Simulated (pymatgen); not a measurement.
# BaH₂: X-ray and neutron lines compared

BaH₂ (space group Pnma, No. 62), with a = 6.792 Å, b = 4.168 Å and c = 7.858 Å. Both patterns were computed from this one structure by kinematic theory, for Cu Kα radiation (1.5418 Å) and neutrons of 1.622 Å (nuclear scattering alone). The axis Q = 4π sin θ/λ doesn’t depend on the wavelength, so lines of the same planes stand at the same place.

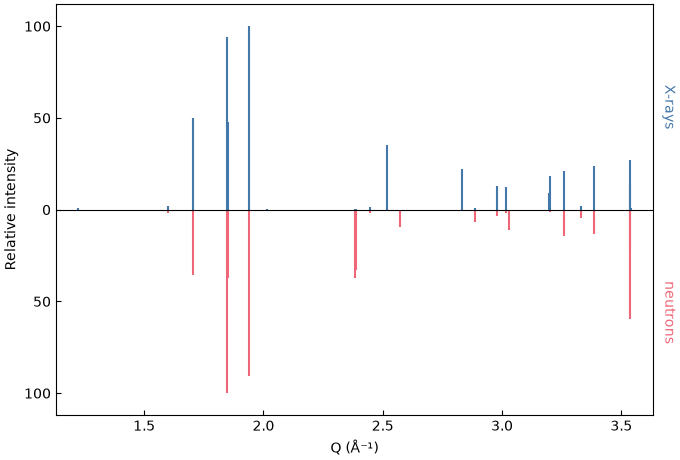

In the range that both cover, (111) (d = 3.237 Å) is the strongest line with X-rays and (102) (d = 3.401 Å) with neutrons. (112) goes from 1 % with X-rays to 37 % with neutrons. X-rays scatter from electrons, so Ba with 56 of them outweighs H with 1, and the atoms' scattering falls off towards high Q. Neutrons scatter from nuclei, without such a fall-off, and with scattering lengths that have nothing to do with the number of electrons: 5.1 fm for Ba and −3.7 fm for H. The negative sign of H means a phase opposite to that of the other nuclei. The X-ray pattern was computed with B factors of 0.8 to 2.0 Å², the neutron pattern with the atoms at rest. Both patterns are scaled to their strongest line in the range shown; lines under about 0.5 % are missing.

Measured cost of the runs behind these results (pymatgen, BaH2), all on 1 thread of Arm Neoverse V1, shared host:

| run | wall time |
| --- | --- |
| X-ray powder pattern | 1.5 s |
| neutron powder pattern | 1.6 s |
